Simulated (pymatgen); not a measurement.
# X-ray and neutron powder patterns of Ti₂S

Ti₂S in the orthorhombic space group Pnnm, a = 11.350 Å, b = 14.060 Å and c = 3.320 Å. Both patterns were computed from this one structure by kinematic theory, for X-rays of 0.5 Å and neutrons of 2.0775 Å (nuclear scattering alone). The axis d doesn’t depend on the wavelength, so lines of the same planes stand at the same place.

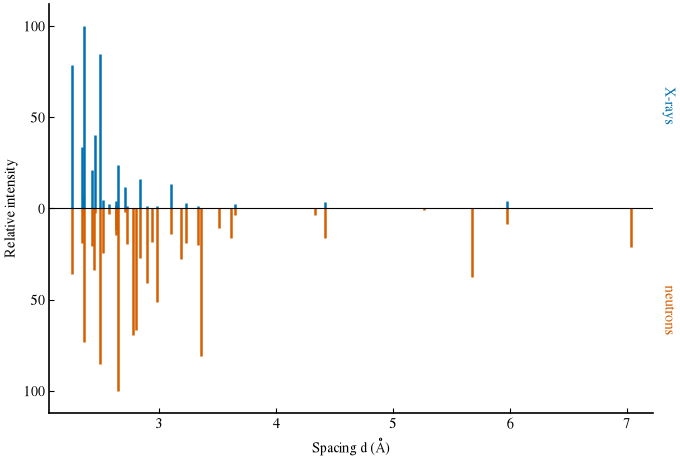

In the range that both cover, (141) (d = 2.361 Å) is the strongest line with X-rays and (221) (d = 2.654 Å) with neutrons. (221) goes from 24 % with X-rays to 100 % with neutrons. (350) goes from 79 % with X-rays to 36 % with neutrons. X-rays scatter from electrons, so Ti with 22 of them outweighs S with 16, and the atoms' scattering falls off towards small d. Neutrons scatter from nuclei, without such a fall-off, and with scattering lengths that have nothing to do with the number of electrons: −3.4 fm for Ti and 2.8 fm for S. The negative sign of Ti means a phase opposite to that of the other nuclei. Both patterns are scaled to their strongest line in the range shown, and some weak lines are left out.

Wall times of the underlying runs (pymatgen, Ti2S), all on 1 thread of Arm Neoverse V2, shared host:

| run | wall time |
| --- | --- |
| X-ray powder pattern | 1.2 s |
| neutron powder pattern | 1.2 s |
